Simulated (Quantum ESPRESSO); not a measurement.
# ZnO (zincite) under biaxial strain, [001] free

How do the gap, the valleys and the masses of ZnO (zincite) change in a film strained to its substrate, grown along [001]? The cell was relaxed beforehand at this level; its volume lies 3.4 % over that of the starting entry.

Main program and level: Quantum ESPRESSO 7.5; DFT PBE, scalar-relativistic, plane waves, PseudoDojo norm-conserving pseudopotentials, table sr-pbe-0.4.1-standard.

## (1) The structure

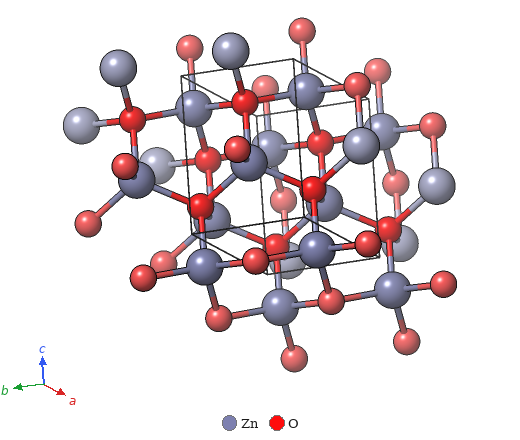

The cell as given, from a free direction (zinc blue, oxygen red). 2×2×1 cells are drawn. Some periodic images of atoms are drawn too.

## (2) Ground state

The ground state of the cell from which the strained cells are made.

Input file scf.in:

```
 &control
    calculation='scf',
    prefix='x',
    outdir='./tmp',
    pseudo_dir='./pseudo',
    tprnfor=.true.,
    tstress=.true.,
 /
 &system
    ibrav=0,
    nat=4,
    ntyp=2,
    ecutwfc=84.0,
    occupations='fixed',
    nbnd=28,
 /
 &electrons
    conv_thr=1.0d-12,
    mixing_beta=0.7,
    electron_maxstep=100,
 /
ATOMIC_SPECIES
 Zn     65.3800  Zn.upf
 O      15.9990  O.upf
CELL_PARAMETERS angstrom
     3.281909564    0.000000000    0.000000000
    -1.640954782    2.842217055    0.000000000
     0.000000000    0.000000000    5.278119987
ATOMIC_POSITIONS crystal
 Zn     0.333333333   0.666666667   0.499441738
 Zn     0.666666667   0.333333333  -0.000558262
 O      0.666666667   0.333333333   0.379568262
 O      0.333333333   0.666666667   0.879568262
K_POINTS automatic
 9 9 4 0 0 0
```

Command:

```console
OMP_NUM_THREADS=1 mpirun -n 4 pw.x -nk 4 -in scf.in > scf.out
```

The log of the run:

```text
Program PWSCF v.7.5

     This program is part of the open-source Quantum ESPRESSO suite
     for quantum simulation of materials; please cite
         "P. Giannozzi et al., J. Phys.:Condens. Matter 21 395502 (2009);
         "P. Giannozzi et al., J. Phys.:Condens. Matter 29 465901 (2017);
         "P. Giannozzi et al., J. Chem. Phys. 152 154105 (2020);
     in publications or presentations arising from this work. More details at

     Message from routine setup:
[...]
Total force =     0.000033     Total SCF correction =     0.000000

     Computing stress (Cartesian axis) and pressure

          total   stress  (Ry/bohr**3)                   (kbar)     P=        0.43
   0.00000280   0.00000000   0.00000000            0.41        0.00        0.00
   0.00000000   0.00000280   0.00000000            0.00        0.41        0.00
   0.00000000   0.00000000   0.00000313            0.00        0.00        0.46

     Writing all to output data dir ./tmp/x.save/ :
     XML data file, charge density, pseudopotentials, collected wavefunctions

   JOB DONE.
[key lines of the parts left out:]
!    total energy              =    -902.41952305 Ry
convergence has been achieved in  14 iterations
```

It took 27 s on 4 MPI ranks of Arm Neoverse V1, shared host; peak memory 0.09 GiB; 1.8 min of CPU time.

A gap read on the k-mesh alone can miss the band edges.

Numbers from this step:

- free energy: -12278.0431 eV
- energy per atom: -3069.5108 eV
- volume per atom: 12.31 Å³
- pressure: 0.04267 GPa
- gap on the ground-state mesh: 0.8117 eV

At this level the gap is 0.81 eV on the k-mesh of the self-consistent run, which can miss the band edges.

## (3) Cell, strain +0 %

The unstrained member of the series.

Input file relax.in:

```
 &control
    calculation='relax',
    prefix='x',
    outdir='./tmp',
    pseudo_dir='./pseudo',
    tprnfor=.true.,
    tstress=.true.,
    forc_conv_thr=1.5d-04,
    etot_conv_thr=1.0d-06,
    nstep=40,
 /
 &system
    ibrav=0,
    nat=4,
    ntyp=2,
    ecutwfc=84.0,
    occupations='smearing',
    smearing='gaussian',
    degauss=0.001,
 /
 &electrons
    conv_thr=1.0d-10,
    mixing_beta=0.7,
    electron_maxstep=100,
 /
 &ions
 /
ATOMIC_SPECIES
 Zn     65.3800  Zn.upf
 O      15.9990  O.upf
CELL_PARAMETERS angstrom
     3.281909564    0.000000000    0.000000000
    -1.640954782    2.842217055    0.000000000
     0.000000000    0.000000000    5.279073774
ATOMIC_POSITIONS crystal
 Zn     0.333333333   0.666666667   0.499441738
 Zn     0.666666667   0.333333333  -0.000558262
 O      0.666666667   0.333333333   0.379568262
 O      0.333333333   0.666666667   0.879568262
K_POINTS automatic
 9 9 4 0 0 0
```

Command:

```console
OMP_NUM_THREADS=1 mpirun -n 4 pw.x -nk 4 -in relax.in > relax.out
```

The log of the run:

```text
[banner, memory and clock lines left out]
Program PWSCF v.7.5

     Message from routine setup:
     using ibrav=0 with symmetry is DISCOURAGED, use correct ibrav instead

     G-vector sticks info

     bravais-lattice index     =            0
     lattice parameter (alat)  =       6.2019  a.u.
     unit-cell volume          =     332.3060 (a.u.)^3
     number of atoms/cell      =            4
     number of atomic types    =            2
[...]
End of BFGS Geometry Optimization

     Final energy             =    -902.4195232205 Ry
Begin final coordinates

ATOMIC_POSITIONS (crystal)
Zn               0.3333333330        0.6666666670        0.4994417380
Zn               0.6666666670        0.3333333330       -0.0005582620
O                0.6666666670        0.3333333330        0.3795682620
O                0.3333333330        0.6666666670        0.8795682620
End final coordinates

     XML data file, charge density, pseudopotentials, collected wavefunctions
[key lines of the parts left out:]
!    total energy              =    -902.41952322 Ry
the Fermi energy is     9.4830 ev
convergence has been achieved in  10 iterations
```

Wall time 22 s (4 MPI ranks); peak memory 0.1 GiB; 87 s of CPU time.

No atom moved by 0.005 Å in the relaxation.

The pressure is 0.02 GPa.

## (4) Band edges, strain +0 %

The curvature is taken from levels at small steps around each extremum, in 13 directions and at two step lengths.

Input file bands.in:

```
 &control
  verbosity = 'high'
    calculation='bands',
    prefix='x',
    outdir='./tmp',
    pseudo_dir='./pseudo',
 /
 &system
  nbnd = 36
    ibrav=0,
    nat=4,
    ntyp=2,
    ecutwfc=84.0,
    occupations='smearing',
    smearing='gaussian',
    degauss=0.001,
 /
 &electrons
  diago_full_acc = .true.
  diago_thr_init = 1.0d-9
    conv_thr=1.0d-10,
    mixing_beta=0.7,
    electron_maxstep=100,
 /
 ATOMIC_SPECIES
 Zn     65.3800  Zn.upf
 O      15.9990  O.upf
CELL_PARAMETERS angstrom
     3.281909564    0.000000000    0.000000000
    -1.640954782    2.842217055    0.000000000
     0.000000000    0.000000000    5.279073774
ATOMIC_POSITIONS crystal
 Zn     0.333333333   0.666666667   0.499441738
 Zn     0.666666667   0.333333333  -0.000558262
 O      0.666666667   0.333333333   0.379568262
 O      0.333333333   0.666666667   0.879568262
K_POINTS crystal
 106
   0.000000000  0.000000000  0.000000000 1
   0.004178657 -0.002089329  0.000000000 1
   0.000000000  0.003618823  0.000000000 1
   0.000000000  0.000000000  0.006721525 1
   0.002954757  0.001081516  0.000000000 1
   0.002954757 -0.004036273  0.000000000 1
   0.002954757 -0.001477378  0.004752836 1
   0.002954757 -0.001477378 -0.004752836 1
      [... 98 more points cut here ...]
```

Command:

```console
OMP_NUM_THREADS=1 mpirun -n 4 pw.x -nk 4 -in bands.in > bands.out
```

The log of the run:

```text
[banner, memory and clock lines left out]
Program PWSCF v.7.5

     Atomic positions and unit cell read from directory:
     ./tmp/x.save/

     Message from routine setup:
     using ibrav=0 with symmetry is DISCOURAGED, use correct ibrav instead

     G-vector sticks info

     bravais-lattice index     =            0
     lattice parameter (alat)  =       6.2019  a.u.
     unit-cell volume          =     332.3060 (a.u.)^3
     number of atoms/cell      =            4
     number of atomic types    =            2
     number of electrons       =        52.00
[...]
23.0918  23.0931  25.5243  27.1272

          k = 0.0000 0.0000 0.0042 (  4283 PWs)   bands (ev):

  -114.3119-114.3118 -68.4982 -68.4956 -68.4937 -68.4937 -68.4933 -68.4933
[...]
23.0926  23.0926  25.5249  27.1292

     [... levels at further points cut ...]
          k = 0.0090-0.0090-0.0090 (  4278 PWs)   bands (ev):

  -114.3119-114.3118 -68.4982 -68.4956 -68.4937 -68.4937 -68.4933 -68.4933
[...]
4.5942   4.5944   4.7876   4.7881   5.0750   8.3588   8.3617   9.0266
     9.0956   9.1075   9.9431  14.2739  17.2506  21.8748  21.8925  22.9923
    23.0810  23.0932  25.5285  27.1169

     XML data file, pseudopotentials, collected wavefunctions
```

It took 39 s on 4 MPI ranks; peak memory 0.08 GiB; 2.6 min of CPU time.

Principal masses from central differences at 0.008 and 0.03 1/Å; none where several bands meet, where no mass tensor could be fitted or where the gap at the point is too small for a parabola; 0.04 and 0.08 1/Å away from Γ, extrapolated to zero step, since the plane-wave count jumps with k. Band extrema:

| band | point | k1 | k2 | k3 | valleys in the zone | degeneracy | E - E_VBM (eV) | direct gap there (eV) | m1 (m_e) | m2 (m_e) | m3 (m_e) | DOS mass of one valley (m_e) | conductivity mass (m_e) | non-parabolicity (1/eV) |
| --- | --- | --- | --- | --- | --- | --- | --- | --- | --- | --- | --- | --- | --- | --- |
| conduction | Γ | 0 | 0 | 0 | 1 | 1 | 0.8112 | 0.8112 | 0.144 | 0.144 | 0.145 | 0.145 | 0.145 | - |
| valence | Γ | 0 | 0 | 0 | 1 | 2 | 0 | 0.8112 | - | - | - | - | - | - |

The gap is 0.811 eV.

## (5) Cell, strain -0.5 %

The strain in the plane is imposed. The free axis is adjusted in a few runs until its stress vanishes, with the ions relaxed where symmetry leaves them free; the last run is shown.

The cell differs from the one that the last finished run ended in (a 3.282 → 3.266 Å, b 3.282 → 3.266 Å, c 5.279 → 5.305 Å).

relax.in: that of step 3 with these lines changed.

```diff
@@ -31,5 +31,5 @@
 CELL_PARAMETERS angstrom
-     3.281909564    0.000000000    0.000000000
-    -1.640954782    2.842217055    0.000000000
-     0.000000000    0.000000000    5.279073774
+     3.265500016    0.000000000    0.000000000
+    -1.632750008    2.828005970    0.000000000
+     0.000000000    0.000000000    5.304981966
 ATOMIC_POSITIONS crystal
```

Command:

```console
OMP_NUM_THREADS=1 mpirun -n 4 pw.x -nk 4 -in relax.in > relax.out
```

The log of the run:

```text
[banner, memory and clock lines left out]
Program PWSCF v.7.5

     Message from routine setup:
     using ibrav=0 with symmetry is DISCOURAGED, use correct ibrav instead

     G-vector sticks info

     bravais-lattice index     =            0
     lattice parameter (alat)  =       6.1709  a.u.
     unit-cell volume          =     330.6058 (a.u.)^3
     number of atoms/cell      =            4
     number of atomic types    =            2
[...]
(criteria: energy <  1.0E-06 Ry, force <  1.5E-04 Ry/Bohr)

     End of BFGS Geometry Optimization

     Final energy             =    -902.4193878089 Ry

     File ./tmp/x.bfgs deleted, as requested
Begin final coordinates

ATOMIC_POSITIONS (crystal)
[...]
O                0.6666666670        0.3333333330        0.3783467417
O                0.3333333330        0.6666666670        0.8783467417
End final coordinates

     XML data file, charge density, pseudopotentials, collected wavefunctions
[key lines of the parts left out:]
!    total energy              =    -902.41938781 Ry
the Fermi energy is     9.6804 ev
convergence has been achieved in   2 iterations
```

Wall time 91 s (4 MPI ranks); peak memory 0.18 GiB.

The steps of the relaxation:

| step | energy less that of the first step (eV) | largest force (eV/Å) |
| --- | --- | --- |
| 1 | 0.0000 | 0.0708 |
| 2 | -0.0004 | 0.0554 |
| 3 | -0.0007 | 0.0380 |
| 4 | -0.0009 | 0.0113 |
| 5 | -0.0009 | 0.0002 |
| 6 | -0.0009 | 0.0002 |

The relaxed structure:

```cif
data_structure
_symmetry_space_group_name_H-M 'P 1'
_symmetry_Int_Tables_number 1
_cell_length_a 3.2655
_cell_length_b 3.2655
_cell_length_c 5.3050
_cell_angle_alpha 90.000
_cell_angle_beta 90.000
_cell_angle_gamma 120.000
_cell_volume 48.99
loop_
_atom_site_label
_atom_site_type_symbol
_atom_site_fract_x
_atom_site_fract_y
_atom_site_fract_z
_atom_site_occupancy
Zn1 Zn 0.33333 0.66667 0.50066 1
Zn2 Zn 0.66667 0.33333 0.00066 1
O3 O 0.66667 0.33333 0.37835 1
O4 O 0.33333 0.66667 0.87835 1
```

With a free strain of +0.51 %, built into this cell, the stress on the free axis is gone.

## (6) Band edges, strain -0.5 %

Input file bands.in:

```
 &control
  verbosity = 'high'
    calculation='bands',
    prefix='x',
    outdir='./tmp',
    pseudo_dir='./pseudo',
 /
 &system
  nbnd = 36
    ibrav=0,
    nat=4,
    ntyp=2,
    ecutwfc=84.0,
    occupations='smearing',
    smearing='gaussian',
    degauss=0.001,
 /
 &electrons
  diago_full_acc = .true.
  diago_thr_init = 1.0d-9
    conv_thr=1.0d-10,
    mixing_beta=0.7,
    electron_maxstep=100,
 /
 ATOMIC_SPECIES
 Zn     65.3800  Zn.upf
 O      15.9990  O.upf
CELL_PARAMETERS angstrom
     3.265500016    0.000000000    0.000000000
    -1.632750008    2.828005970    0.000000000
     0.000000000    0.000000000    5.304981966
ATOMIC_POSITIONS crystal
 Zn     0.333333333   0.666666667   0.500663258
 Zn     0.666666667   0.333333333   0.000663258
 O      0.666666667   0.333333333   0.378346742
 O      0.333333333   0.666666667   0.878346742
K_POINTS crystal
 106
   0.000000000  0.000000000  0.000000000 1
   0.004157764 -0.002078882  0.000000000 1
   0.000000000  0.003600729  0.000000000 1
   0.000000000  0.000000000  0.006754513 1
   0.002939983  0.001076108  0.000000000 1
   0.002939983 -0.004016091  0.000000000 1
   0.002939983 -0.001469991  0.004776162 1
   0.002939983 -0.001469991 -0.004776162 1
      [... 98 more points cut here ...]
```

Command:

```console
OMP_NUM_THREADS=1 mpirun -n 4 pw.x -nk 4 -in bands.in > bands.out
```

The log of the run:

```text
[banner, memory and clock lines left out]
Program PWSCF v.7.5

     Atomic positions and unit cell read from directory:
     ./tmp/x.save/

     Message from routine setup:
     using ibrav=0 with symmetry is DISCOURAGED, use correct ibrav instead

     G-vector sticks info

     bravais-lattice index     =            0
     lattice parameter (alat)  =       6.1709  a.u.
     unit-cell volume          =     330.6058 (a.u.)^3
     number of atoms/cell      =            4
     number of atomic types    =            2
     number of electrons       =        52.00
[...]
23.2907  23.2920  25.7160  27.2875

          k = 0.0000 0.0000 0.0042 (  4247 PWs)   bands (ev):

  -114.2310-114.2309 -68.4166 -68.4141 -68.4141 -68.4141 -68.4136 -68.4136
[...]
23.2915  23.2915  25.7167  27.2895

     [... levels at further points cut ...]
          k = 0.0090-0.0090-0.0090 (  4247 PWs)   bands (ev):

  -114.2310-114.2309 -68.4166 -68.4141 -68.4141 -68.4141 -68.4136 -68.4136
[...]
4.6750   4.6752   4.8658   4.8663   5.1486   8.4502   8.4532   9.1084
     9.1885   9.2005  10.0309  14.4218  17.2774  22.0793  22.0971  22.9346
    23.2796  23.2921  25.7190  27.2772

     XML data file, pseudopotentials, collected wavefunctions
```

Elapsed: 39 s, on 4 MPI ranks; peak memory 0.18 GiB; 2.6 min of CPU time.

Principal masses from central differences at 0.008 and 0.03 1/Å; none where several bands meet, where no mass tensor could be fitted or where the gap at the point is too small for a parabola; 0.04 and 0.08 1/Å away from Γ, extrapolated to zero step, since the plane-wave count jumps with k. Band extrema:

| band | point | k1 | k2 | k3 | valleys in the zone | degeneracy | E - E_VBM (eV) | direct gap there (eV) | m1 (m_e) | m2 (m_e) | m3 (m_e) | DOS mass of one valley (m_e) | conductivity mass (m_e) | non-parabolicity (1/eV) |
| --- | --- | --- | --- | --- | --- | --- | --- | --- | --- | --- | --- | --- | --- | --- |
| conduction | Γ | 0 | 0 | 0 | 1 | 1 | 0.8061 | 0.8061 | 0.144 | 0.145 | 0.145 | 0.145 | 0.145 | - |
| valence | Γ | 0 | 0 | 0 | 1 | 2 | 0 | 0.8061 | - | - | - | - | - | - |

The gap is 0.806 eV, -5 meV against the first member of the series.

## (7) Cell, strain +0.5 %

The cell differs from the one that the last finished run ended in (a 3.266 → 3.298 Å, b 3.266 → 3.298 Å, c 5.305 → 5.253 Å).

relax.in: that of step 5 with these lines changed.

```diff
@@ -31,5 +31,5 @@
 CELL_PARAMETERS angstrom
-     3.265500016    0.000000000    0.000000000
-    -1.632750008    2.828005970    0.000000000
-     0.000000000    0.000000000    5.304981966
+     3.298319112    0.000000000    0.000000000
+    -1.649159556    2.856428140    0.000000000
+     0.000000000    0.000000000    5.253199490
 ATOMIC_POSITIONS crystal
```

Command:

```console
OMP_NUM_THREADS=1 mpirun -n 4 pw.x -nk 4 -in relax.in > relax.out
```

The log of the run:

```text
[banner, memory and clock lines left out]
Program PWSCF v.7.5

     Message from routine setup:
     using ibrav=0 with symmetry is DISCOURAGED, use correct ibrav instead

     G-vector sticks info

     bravais-lattice index     =            0
     lattice parameter (alat)  =       6.2329  a.u.
     unit-cell volume          =     333.9923 (a.u.)^3
     number of atoms/cell      =            4
     number of atomic types    =            2
[...]
(criteria: energy <  1.0E-06 Ry, force <  1.5E-04 Ry/Bohr)

     End of BFGS Geometry Optimization

     Final energy             =    -902.4194070229 Ry

     File ./tmp/x.bfgs deleted, as requested
Begin final coordinates

ATOMIC_POSITIONS (crystal)
[...]
O                0.6666666670        0.3333333330        0.3807455377
O                0.3333333330        0.6666666670        0.8807455377
End final coordinates

     XML data file, charge density, pseudopotentials, collected wavefunctions
[key lines of the parts left out:]
!    total energy              =    -902.41940702 Ry
the Fermi energy is     9.2893 ev
convergence has been achieved in   2 iterations
```

Run time: 82 s. Hardware: 4 MPI ranks; peak memory 0.19 GiB; 5.5 min of CPU time.

The steps of the relaxation:

| step | energy less that of the first step (eV) | largest force (eV/Å) |
| --- | --- | --- |
| 1 | 0.0000 | 0.0700 |
| 2 | -0.0004 | 0.0532 |
| 3 | -0.0006 | 0.0351 |
| 4 | -0.0008 | 0.0087 |
| 5 | -0.0009 | 0.0002 |
| 6 | -0.0009 | 0.0001 |

With a free strain of -0.47 %, built into this cell, the stress on the free axis is gone.

## (8) Band edges, strain +0.5 %

Input file bands.in:

```
 &control
  verbosity = 'high'
    calculation='bands',
    prefix='x',
    outdir='./tmp',
    pseudo_dir='./pseudo',
 /
 &system
  nbnd = 36
    ibrav=0,
    nat=4,
    ntyp=2,
    ecutwfc=84.0,
    occupations='smearing',
    smearing='gaussian',
    degauss=0.001,
 /
 &electrons
  diago_full_acc = .true.
  diago_thr_init = 1.0d-9
    conv_thr=1.0d-10,
    mixing_beta=0.7,
    electron_maxstep=100,
 /
 ATOMIC_SPECIES
 Zn     65.3800  Zn.upf
 O      15.9990  O.upf
CELL_PARAMETERS angstrom
     3.298319112    0.000000000    0.000000000
    -1.649159556    2.856428140    0.000000000
     0.000000000    0.000000000    5.253199490
ATOMIC_POSITIONS crystal
 Zn     0.333333333   0.666666667   0.498264462
 Zn     0.666666667   0.333333333  -0.001735538
 O      0.666666667   0.333333333   0.380745538
 O      0.333333333   0.666666667   0.880745538
K_POINTS crystal
 106
   0.000000000  0.000000000  0.000000000 1
   0.004199550 -0.002099775  0.000000000 1
   0.000000000  0.003636917  0.000000000 1
   0.000000000  0.000000000  0.006688581 1
   0.002969531  0.001086924  0.000000000 1
   0.002969531 -0.004056454  0.000000000 1
   0.002969531 -0.001484765  0.004729541 1
   0.002969531 -0.001484765 -0.004729541 1
      [... 98 more points cut here ...]
```

Command:

```console
OMP_NUM_THREADS=1 mpirun -n 4 pw.x -nk 4 -in bands.in > bands.out
```

The log of the run:

```text
[banner, memory and clock lines left out]
Program PWSCF v.7.5

     Atomic positions and unit cell read from directory:
     ./tmp/x.save/

     Message from routine setup:
     using ibrav=0 with symmetry is DISCOURAGED, use correct ibrav instead

     G-vector sticks info

     bravais-lattice index     =            0
     lattice parameter (alat)  =       6.2329  a.u.
     unit-cell volume          =     333.9923 (a.u.)^3
     number of atoms/cell      =            4
     number of atomic types    =            2
     number of electrons       =        52.00
[...]
22.8984  23.0625  25.3339  26.9694

          k = 0.0000 0.0000 0.0042 (  4319 PWs)   bands (ev):

  -114.3925-114.3924 -68.5792 -68.5766 -68.5731 -68.5731 -68.5726 -68.5726
[...]
22.8979  23.0603  25.3344  26.9714

     [... levels at further points cut ...]
          k = 0.0091-0.0091-0.0091 (  4313 PWs)   bands (ev):

  -114.3925-114.3924 -68.5792 -68.5766 -68.5731 -68.5731 -68.5726 -68.5726
[...]
4.5138   4.5140   4.7098   4.7104   5.0007   8.2676   8.2705   8.9448
     9.0040   9.0157   9.8551  14.1291  17.2257  21.6743  21.6919  22.8864
    22.8986  23.0553  25.3393  26.9590

     XML data file, pseudopotentials, collected wavefunctions
```

Elapsed: 37 s, on 4 MPI ranks; peak memory 0.19 GiB.

Principal masses from central differences at 0.008 and 0.03 1/Å; none where several bands meet, where no mass tensor could be fitted or where the gap at the point is too small for a parabola; 0.04 and 0.08 1/Å away from Γ, extrapolated to zero step, since the plane-wave count jumps with k. Band extrema:

| band | point | k1 | k2 | k3 | valleys in the zone | degeneracy | E - E_VBM (eV) | direct gap there (eV) | m1 (m_e) | m2 (m_e) | m3 (m_e) | DOS mass of one valley (m_e) | conductivity mass (m_e) | non-parabolicity (1/eV) |
| --- | --- | --- | --- | --- | --- | --- | --- | --- | --- | --- | --- | --- | --- | --- |
| conduction | Γ | 0 | 0 | 0 | 1 | 1 | 0.815 | 0.815 | 0.143 | 0.143 | 0.146 | 0.144 | 0.144 | - |
| valence | Γ | 0 | 0 | 0 | 1 | 2 | 0 | 0.815 | - | - | - | - | - | - |

The gap is 0.815 eV, +4 meV against the first member of the series.

[end of part 1 of 3]

[Launcher and loader lines and one remark on files are left out of these logs.]

[Logs are printed without paths, hosts, clocks, repeated set-up lines and the standing remarks that a program may print on its own settings, such as how far it seeks lower states.]

[Hosts, paths, dates, database ids (printed as entryN), source tags and the programs' standing remarks are cut or masked in the printed files.]
